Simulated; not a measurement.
Molecular dynamics, with input and output: CH$_{2}$ClFOZn

CH$_{2}$ClFOZn, computed with RKS PBE/def2-SVP.

The geometry comes from this level: PBE0-D4/def2-TZVP. Figures and captions count atoms from 1; the log counts them from 0 in places.

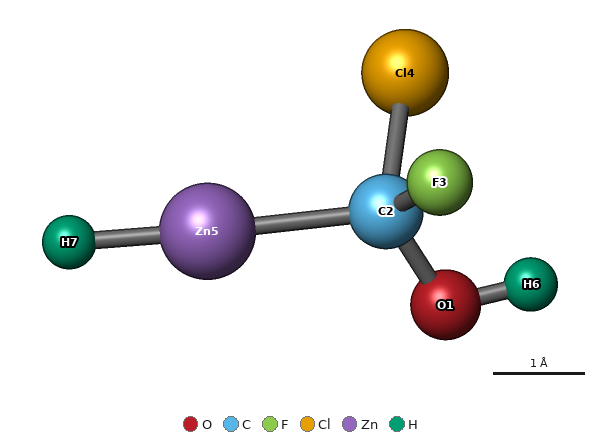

Fig. 1: The starting structure (ball-and-stick view, seen at a tilt; atoms are numbered from 1 in the order of the input). Sticks mark near contacts. Bond lengths as drawn: C–Cl 1.86 Å, C–F 1.37 Å, C–O 1.35 Å, C–Zn 1.98 Å, H–O 0.97 Å and H–Zn 1.53 Å.

Key numbers

```tsv
quantity	value
outcome	finished
mean temperature over the second half	579 K
trajectory	30 steps, 15 fs
ensemble	nvt_nose_hoover
temperature in the input	1000 K
time step	0.5 fs
potential energy (last step)	−66741.0616 eV
SCF solution under orbital rotations (last step)	stable
largest force (length of the vector) (last step)	2.904 eV/Å
dipole moment (last step)	2.24 D
hardware	4 threads of Arm Neoverse V1, 23 GiB of memory available, shared host
wall time	31 s (CPU time 1.9 min)
peak memory	0.15 GiB
```

Remarks

So short a trajectory is not equilibrated. The temperature stays far from the 1000 K of the thermostat over the second half: the run isn't equilibrated.

The input
```yaml
crystal:
  periodic: [false, false, false]
  atoms:
    - {symbol: O, position_ang: [0.366176, 0.122767, 1.399986]}
    - {symbol: C, position_ang: [0.110715, -0.322377, 0.151487]}
    - {symbol: F, position_ang: [0.969495, -1.347013, -0.155223]}
    - {symbol: Cl, position_ang: [-1.566568, -1.114955, 0.098324]}
    - {symbol: Zn, position_ang: [-0.021714, 1.099446, -1.222696]}
    - {symbol: H, position_ang: [0.314003, -0.614759, 2.026818]}
    - {symbol: H, position_ang: [-0.172108, 2.176901, -2.298687]}
basis:
  gaussian: {orbitals: def2-SVP}
hamiltonian: {xc: {name: PBE}}
md: {timestep: 0.5 fs, n_steps: 30, ensemble: nvt_nose_hoover, temperature: 1000, initial_velocities: maxwell_boltzmann, seed: 65}
```

Command:
```bash
dft run in.yaml --threads 4 --pin off --events-out ev --progress --plain --max-ram 10444MiB
```

Output
```
Functional definition: PBE
  name "PBE"
  cite "Perdew, Burke & Ernzerhof, Phys. Rev. Lett. 77, 3865 (1996) doi:10.1103/PhysRevLett.77.3865"
  parent pbe
  parameter kappa = 0.804
  parameter beta = 0.06672455060314922
  exchange = pbe_x(kappa = kappa, mu = beta*pi^2/3)
  correlation = pbe_c(beta = beta)
1118 factors; their error is unknown
mean field evaluation 1: about -66734.6216 eV, gradient 6.6e1 eV
mean field evaluation 2: about -66713.7249 eV, gradient 1.3e2 eV
mean field evaluation 4: about -66741.2819 eV, gradient 9.6e0 eV
mean field evaluation 8: about -66741.4173 eV, gradient 2.7e-1 eV
mean field evaluation 16: about -66741.3543 eV, gradient 2.7e-4 eV
mean field -66741.35430822 eV, -2452.6995319123 hartree, gradient 2.4e-5 eV, S^2 0.000000; 0 other end points of the search recorded, 0 dependent functions left out
the calculation of the forces begins
reference -66741.35435389 eV, -2452.6995335906 hartree; 36, 36 occupied and 65, 65 virtual orbitals, 1118 factors
md step     0: t =     0.00 fs  T =  1000.0 K  F+E_penalty+E_count = -66741.35430822 eV  E_kin = 0.646300 eV  conserved = -66740.70800823 eV  (27 SCF iters)
these checks for a lower state are left out or cut short: starts, cluster_reference, orbital_swaps, neighbouring_geometries, increment
1118 factors; their error is unknown
mean field -66741.35418685 eV, -2452.6995274519 hartree, gradient 9.8e-6 eV, S^2 0.000000; 0 other end points of the search recorded, 0 dependent functions left out
the calculation of the forces begins
reference -66741.35423244 eV, -2452.6995291274 hartree; 36, 36 occupied and 65, 65 virtual orbitals, 1118 factors
md step     1: t =     0.50 fs  T =   999.9 K  F+E_penalty+E_count = -66741.35418685 eV  E_kin = 0.646248 eV  conserved = -66740.70793857 eV  (29 SCF iters)
[... from here on the SCF iterations and repeated set-up lines of each step are left out, up to the last step ...]
md step     2: t =     1.00 fs  T =   985.6 K  F+E_penalty+E_count = -66741.34504690 eV  E_kin = 0.637003 eV  conserved = -66740.70804351 eV  (29 SCF iters)
md step     3: t =     1.50 fs  T =   955.4 K  F+E_penalty+E_count = -66741.32568666 eV  E_kin = 0.617459 eV  conserved = -66740.70822788 eV  (29 SCF iters)
md step     4: t =     2.00 fs  T =   906.2 K  F+E_penalty+E_count = -66741.29400267 eV  E_kin = 0.585679 eV  conserved = -66740.70832578 eV  (29 SCF iters)
md step     5: t =     2.50 fs  T =   837.1 K  F+E_penalty+E_count = -66741.24925175 eV  E_kin = 0.541028 eV  conserved = -66740.70823054 eV  (29 SCF iters)
md step     6: t =     3.00 fs  T =   751.3 K  F+E_penalty+E_count = -66741.19352535 eV  E_kin = 0.485593 eV  conserved = -66740.70794811 eV  (29 SCF iters)
md step     7: t =     3.50 fs  T =   656.2 K  F+E_penalty+E_count = -66741.13164768 eV  E_kin = 0.424113 eV  conserved = -66740.70756260 eV  (29 SCF iters)
md step     8: t =     4.00 fs  T =   561.4 K  F+E_penalty+E_count = -66741.06993986 eV  E_kin = 0.362813 eV  conserved = -66740.70717339 eV  (29 SCF iters)
md step     9: t =     4.50 fs  T =   476.4 K  F+E_penalty+E_count = -66741.01471114 eV  E_kin = 0.307922 eV  conserved = -66740.70685828 eV  (29 SCF iters)
md step    10: t =     5.00 fs  T =   409.2 K  F+E_penalty+E_count = -66740.97104126 eV  E_kin = 0.264472 eV  conserved = -66740.70666495 eV  (29 SCF iters)
md step    11: t =     5.50 fs  T =   364.4 K  F+E_penalty+E_count = -66740.94201458 eV  E_kin = 0.235524 eV  conserved = -66740.70661703 eV  (29 SCF iters)
md step    12: t =     6.00 fs  T =   343.2 K  F+E_penalty+E_count = -66740.92835055 eV  E_kin = 0.221793 eV  conserved = -66740.70671905 eV  (29 SCF iters)
md step    13: t =     6.50 fs  T =   342.9 K  F+E_penalty+E_count = -66740.92837327 eV  E_kin = 0.221626 eV  conserved = -66740.70695076 eV  (29 SCF iters)
md step    14: t =     7.00 fs  T =   358.0 K  F+E_penalty+E_count = -66740.93838534 eV  E_kin = 0.231381 eV  conserved = -66740.70725788 eV  (30 SCF iters)
md step    15: t =     7.50 fs  T =   381.2 K  F+E_penalty+E_count = -66740.95360634 eV  E_kin = 0.246381 eV  conserved = -66740.70753897 eV  (30 SCF iters)
md step    16: t =     8.00 fs  T =   406.2 K  F+E_penalty+E_count = -66740.96980153 eV  E_kin = 0.262528 eV  conserved = -66740.70765967 eV  (30 SCF iters)
md step    17: t =     8.50 fs  T =   430.5 K  F+E_penalty+E_count = -66740.98529608 eV  E_kin = 0.278244 eV  conserved = -66740.70752339 eV  (30 SCF iters)
md step    18: t =     9.00 fs  T =   457.4 K  F+E_penalty+E_count = -66741.00226275 eV  E_kin = 0.295644 eV  conserved = -66740.70718835 eV  (28 SCF iters)
md step    19: t =     9.50 fs  T =   494.2 K  F+E_penalty+E_count = -66741.02564316 eV  E_kin = 0.319407 eV  conserved = -66740.70691920 eV  (29 SCF iters)
md step    20: t =    10.00 fs  T =   546.1 K  F+E_penalty+E_count = -66741.05918216 eV  E_kin = 0.352970 eV  conserved = -66740.70702855 eV  (29 SCF iters)
md step    21: t =    10.50 fs  T =   610.2 K  F+E_penalty+E_count = -66741.10099123 eV  E_kin = 0.394378 eV  conserved = -66740.70758581 eV  (29 SCF iters)
md step    22: t =    11.00 fs  T =   673.9 K  F+E_penalty+E_count = -66741.14269668 eV  E_kin = 0.435534 eV  conserved = -66740.70831681 eV  (29 SCF iters)
md step    23: t =    11.50 fs  T =   721.0 K  F+E_penalty+E_count = -66741.17346120 eV  E_kin = 0.465985 eV  conserved = -66740.70883440 eV  (29 SCF iters)
md step    24: t =    12.00 fs  T =   740.1 K  F+E_penalty+E_count = -66741.18564556 eV  E_kin = 0.478297 eV  conserved = -66740.70892859 eV  (29 SCF iters)
md step    25: t =    12.50 fs  T =   729.0 K  F+E_penalty+E_count = -66741.17798884 eV  E_kin = 0.471157 eV  conserved = -66740.70864006 eV  (29 SCF iters)
md step    26: t =    13.00 fs  T =   694.7 K  F+E_penalty+E_count = -66741.15510236 eV  E_kin = 0.448988 eV  conserved = -66740.70815040 eV  (29 SCF iters)
md step    27: t =    13.50 fs  T =   648.9 K  F+E_penalty+E_count = -66741.12479556 eV  E_kin = 0.419411 eV  conserved = -66740.70764285 eV  (29 SCF iters)
md step    28: t =    14.00 fs  T =   604.2 K  F+E_penalty+E_count = -66741.09523401 eV  E_kin = 0.390466 eV  conserved = -66740.70724070 eV  (30 SCF iters)
md step    29: t =    14.50 fs  T =   570.3 K  F+E_penalty+E_count = -66741.07292341 eV  E_kin = 0.368594 eV  conserved = -66740.70701095 eV  (30 SCF iters)
these checks for a lower state are left out or cut short: starts, cluster_reference, orbital_swaps, neighbouring_geometries, increment
1118 factors; their error is unknown
mean field -66741.06156387 eV, -2452.6887737557 hartree, gradient 1.1e-5 eV, S^2 0.000000; 0 other end points of the search recorded, 0 dependent functions left out
the calculation of the forces begins
reference -66741.06161019 eV, -2452.6887754580 hartree; 36, 36 occupied and 65, 65 virtual orbitals, 1118 factors
1118 factors; their error is unknown
mean field evaluation 256: about -66741.1217 eV, gradient 7.8e-2 eV
mean field -66741.06156387 eV, -2452.6887737557 hartree, gradient 1.1e-5 eV, S^2 0.000000; 1 other end points of the search recorded, 0 dependent functions left out
the calculation of the forces begins
reference -66741.06161019 eV, -2452.6887754580 hartree; 36, 36 occupied and 65, 65 virtual orbitals, 1118 factors
md step    30: t =    15.00 fs  T =   553.1 K  F+E_penalty+E_count = -66741.06156387 eV  E_kin = 0.357468 eV  conserved = -66740.70698452 eV  (28 SCF iters)
```

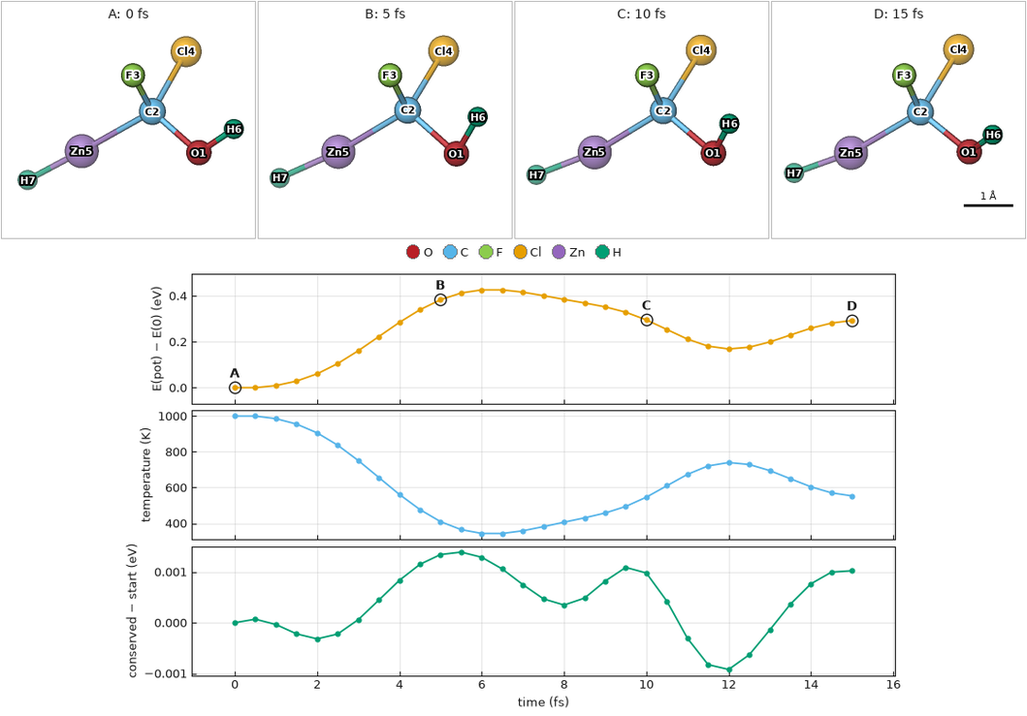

Fig. 2: Frames of the molecular dynamics (ball-and-stick, seen at a tilt) above the curves, on which the letters mark them. The trajectory kept here has 31 frames over 15 fs. The temperature starts at 1000 K, ranges from 343 to 1000 K and averages 579 K over the second half. The potential energy ends 0.293 eV above its first value. The conserved quantity stays within 0.0023 eV. After an unweighted best fit of the last frame on the first, the root-mean-square displacement is 0.17 Å, and H6 has moved furthest (0.33 Å).

```
Total energy: -66741.06161019 eV, -2452.6887754580 hartree
Atom 0 at     0.364259     0.104509     1.402343 Å, force     1.062369    -0.664890     0.721863 eV/Å
Atom 1 at     0.114878    -0.296096     0.110359 Å, force     0.742870    -1.736477     2.206004 eV/Å
Atom 2 at     1.003648    -1.371520    -0.116891 Å, force    -0.530967     0.800570    -0.540606 eV/Å
Atom 3 at    -1.623388    -1.157673     0.119728 Å, force     0.237313     0.275164    -0.379414 eV/Å
Atom 4 at    -0.009481     1.131888    -1.235977 Å, force    -0.094270    -0.641769     0.170689 eV/Å
Atom 5 at     0.835372    -0.637382     1.975466 Å, force    -1.365797     1.398727    -1.736175 eV/Å
Atom 6 at    -0.151515     2.036150    -2.408479 Å, force    -0.051519     0.568675    -0.442361 eV/Å
Dipole moment:     0.362113     0.288631     0.062639 e Å
```

Trajectory as extended XYZ (Å, eV, eV/Å), 13 of the 31 frames kept, from step=0 to step=30
```
7
Properties=species:S:1:pos:R:3:forces:R:3 step=0 time_fs=0.0 energy=-66741.35431 temperature=1000.0
O     0.3662    0.1228    1.4000    0.1156   0.8698  -0.0784
C     0.1107   -0.3224    0.1515    0.1792   0.1657  -0.0167
F     0.9695   -1.3470   -0.1552    0.3314  -0.3382  -0.1863
Cl   -1.5666   -1.1150    0.0983   -0.5469  -0.1755  -0.0797
Zn   -0.0217    1.0994   -1.2227   -0.0111  -0.0278   0.0609
H     0.3140   -0.6148    2.0268   -0.0464  -0.5775   0.3964
H    -0.1721    2.1769   -2.2987   -0.0218   0.0836  -0.0962
7
Properties=species:S:1:pos:R:3:forces:R:3 step=2 time_fs=1.0 energy=-66741.34505 temperature=985.6
O     0.3662    0.1288    1.4053   -0.0181   0.2212  -0.5251
C     0.1121   -0.3278    0.1446    0.1011   0.6790   0.1264
F     0.9708   -1.3476   -0.1521    0.3669  -0.3923  -0.1538
Cl   -1.5701   -1.1177    0.1000   -0.4541  -0.1616  -0.0751
Zn   -0.0208    1.1015   -1.2231   -0.0371   0.0813  -0.1337
H     0.3398   -0.6689    1.9584    0.0412  -0.3755   0.6864
H    -0.1725    2.1769   -2.3259    0.0002  -0.0521   0.0749
7
Properties=species:S:1:pos:R:3:forces:R:3 step=5 time_fs=2.5 energy=-66741.24925 temperature=837.1
O     0.3662    0.1379    1.4127   -0.1153  -1.6486  -0.6062
C     0.1143   -0.3349    0.1344   -0.0750   1.3661   0.2977
F     0.9730   -1.3490   -0.1475    0.4149  -0.4626  -0.1194
Cl   -1.5756   -1.1219    0.1025   -0.3213  -0.1381  -0.0806
Zn   -0.0195    1.1046   -1.2237   -0.0693   0.2090  -0.4009
H     0.3795   -0.7540    1.8676    0.1379   0.8898   0.6072
H    -0.1729    2.1756   -2.3649    0.0281  -0.2157   0.3022
7
Properties=species:S:1:pos:R:3:forces:R:3 step=8 time_fs=4.0 energy=-66741.06994 temperature=561.4
O     0.3661    0.1447    1.4193   -0.0457  -3.2159  -0.8288
C     0.1163   -0.3395    0.1247   -0.2707   1.8429   0.4774
F     0.9757   -1.3508   -0.1431    0.4414  -0.5005  -0.1156
Cl   -1.5814   -1.1263    0.1050   -0.1988  -0.1067  -0.1005
Zn   -0.0182    1.1077   -1.2245   -0.0899   0.2716  -0.6001
H     0.4220   -0.8203    1.7903    0.1178   2.0160   0.7077
H    -0.1728    2.1697   -2.3975    0.0459  -0.3074   0.4598
7
Properties=species:S:1:pos:R:3:forces:R:3 step=10 time_fs=5.0 energy=-66740.97104 temperature=409.2
O     0.3660    0.1470    1.4231    0.0352  -3.6484  -1.1164
C     0.1174   -0.3408    0.1188   -0.3858   2.0051   0.5955
F     0.9778   -1.3523   -0.1402    0.4353  -0.4914  -0.1261
Cl   -1.5852   -1.1292    0.1066   -0.1228  -0.0788  -0.1198
Zn   -0.0173    1.1099   -1.2251   -0.0978   0.2744  -0.6845
H     0.4517   -0.8420    1.7471    0.0845   2.2633   0.9354
H    -0.1722    2.1623   -2.4139    0.0514  -0.3242   0.5160
7
Properties=species:S:1:pos:R:3:forces:R:3 step=12 time_fs=6.0 energy=-66740.92835 temperature=343.2
O     0.3659    0.1471    1.4262    0.0935  -3.5327  -1.4527
C     0.1182   -0.3405    0.1133   -0.4717   2.0267   0.7074
F     0.9801   -1.3541   -0.1374    0.4003  -0.4415  -0.1406
Cl   -1.5892   -1.1321    0.1082   -0.0507  -0.0440  -0.1427
Zn   -0.0165    1.1121   -1.2258   -0.1020   0.2473  -0.7272
H     0.4823   -0.8422    1.7128    0.0788   2.0497   1.2261
H    -0.1711    2.1518   -2.4254    0.0518  -0.3055   0.5297
7
Properties=species:S:1:pos:R:3:forces:R:3 step=15 time_fs=7.5 energy=-66740.95361 temperature=381.2
O     0.3658    0.1434    1.4291    0.0242  -2.2853  -2.0137
C     0.1187   -0.3370    0.1062   -0.5121   1.7804   0.9081
F     0.9840   -1.3572   -0.1333    0.2820  -0.2750  -0.1621
Cl   -1.5951   -1.1365    0.1105    0.0509   0.0204  -0.1822
Zn   -0.0152    1.1154   -1.2271   -0.1026   0.1550  -0.7105
H     0.5299   -0.8083    1.6845    0.2146   0.8179   1.6925
H    -0.1685    2.1307   -2.4333    0.0430  -0.2134   0.4679
7
Properties=species:S:1:pos:R:3:forces:R:3 step=18 time_fs=9.0 energy=-66741.00226 temperature=457.4
O     0.3657    0.1367    1.4293   -0.3123  -0.2958  -2.5649
C     0.1183   -0.3303    0.1007   -0.4022   1.2187   1.2675
F     0.9881   -1.3606   -0.1294    0.0968  -0.0188  -0.1923
Cl   -1.6010   -1.1409    0.1127    0.1386   0.0928  -0.2289
Zn   -0.0140    1.1189   -1.2286   -0.0978   0.0072  -0.5963
H     0.5825   -0.7578    1.6923    0.5528  -0.9522   2.0053
H    -0.1650    2.1051   -2.4313    0.0241  -0.0519   0.3097
7
Properties=species:S:1:pos:R:3:forces:R:3 step=20 time_fs=10.0 energy=-66741.05918 temperature=546.1
O     0.3655    0.1318    1.4276   -0.4554   0.3505  -2.6526
C     0.1176   -0.3246    0.0983   -0.2359   0.7121   1.6189
F     0.9910   -1.3629   -0.1269   -0.0413   0.1682  -0.2330
Cl   -1.6048   -1.1438    0.1141    0.1821   0.1385  -0.2643
Zn   -0.0132    1.1211   -1.2298   -0.0923  -0.1171  -0.4704
H     0.6236   -0.7327    1.7210    0.6359  -1.3379   1.8426
H    -0.1624    2.0872   -2.4261    0.0070   0.0857   0.1587
7
Properties=species:S:1:pos:R:3:forces:R:3 step=22 time_fs=11.0 energy=-66741.14270 temperature=673.9
O     0.3650    0.1271    1.4243   -0.2542  -0.0301  -2.2533
C     0.1167   -0.3183    0.0971   -0.0155   0.1511   1.9907
F     0.9938   -1.3651   -0.1245   -0.1750   0.3452  -0.2942
Cl   -1.6087   -1.1467    0.1154    0.2112   0.1782  -0.3007
Zn   -0.0125    1.1234   -1.2310   -0.0861  -0.2537  -0.3147
H     0.6705   -0.7198    1.7671    0.3314  -0.6253   1.1865
H    -0.1597    2.0701   -2.4193   -0.0119   0.2345  -0.0143
7
Properties=species:S:1:pos:R:3:forces:R:3 step=25 time_fs=12.5 energy=-66741.17799 temperature=729.0
O     0.3641    0.1198    1.4169    0.4728  -1.0803  -1.0147
C     0.1154   -0.3087    0.0985    0.3359  -0.6825   2.3813
F     0.9978   -1.3681   -0.1213   -0.3490   0.5726  -0.4022
Cl   -1.6143   -1.1509    0.1172    0.2322   0.2248  -0.3480
Zn   -0.0113    1.1267   -1.2328   -0.0797  -0.4534  -0.0677
H     0.7450   -0.7078    1.8543   -0.5741   0.9786  -0.2823
H    -0.1559    2.0491   -2.4099   -0.0380   0.4402  -0.2664
7
Properties=species:S:1:pos:R:3:forces:R:3 step=28 time_fs=14.0 energy=-66741.09523 temperature=604.2
O     0.3638    0.1111    1.4082    0.9945  -1.1645   0.1733
C     0.1147   -0.3004    0.1042    0.6186  -1.3839   2.4102
F     1.0015   -1.3704   -0.1185   -0.4763   0.7356  -0.4971
Cl   -1.6198   -1.1550    0.1188    0.2367   0.2583  -0.3759
Zn   -0.0102    1.1299   -1.2347   -0.0835  -0.5975   0.1179
H     0.8075   -0.6765    1.9361   -1.2378   1.5903  -1.4026
H    -0.1529    2.0374   -2.4061   -0.0523   0.5616  -0.4259
7
Properties=species:S:1:pos:R:3:forces:R:3 step=30 time_fs=15.0 energy=-66741.06156 temperature=553.1
O     0.3643    0.1045    1.4023    1.0624  -0.6649   0.7219
C     0.1149   -0.2961    0.1104    0.7429  -1.7365   2.2060
F     1.0036   -1.3715   -0.1169   -0.5310   0.8006  -0.5406
Cl   -1.6234   -1.1577    0.1197    0.2373   0.2752  -0.3794
Zn   -0.0095    1.1319   -1.2360   -0.0943  -0.6418   0.1707
H     0.8354   -0.6374    1.9755   -1.3658   1.3987  -1.7362
H    -0.1515    2.0362   -2.4085   -0.0515   0.5687  -0.4424
```
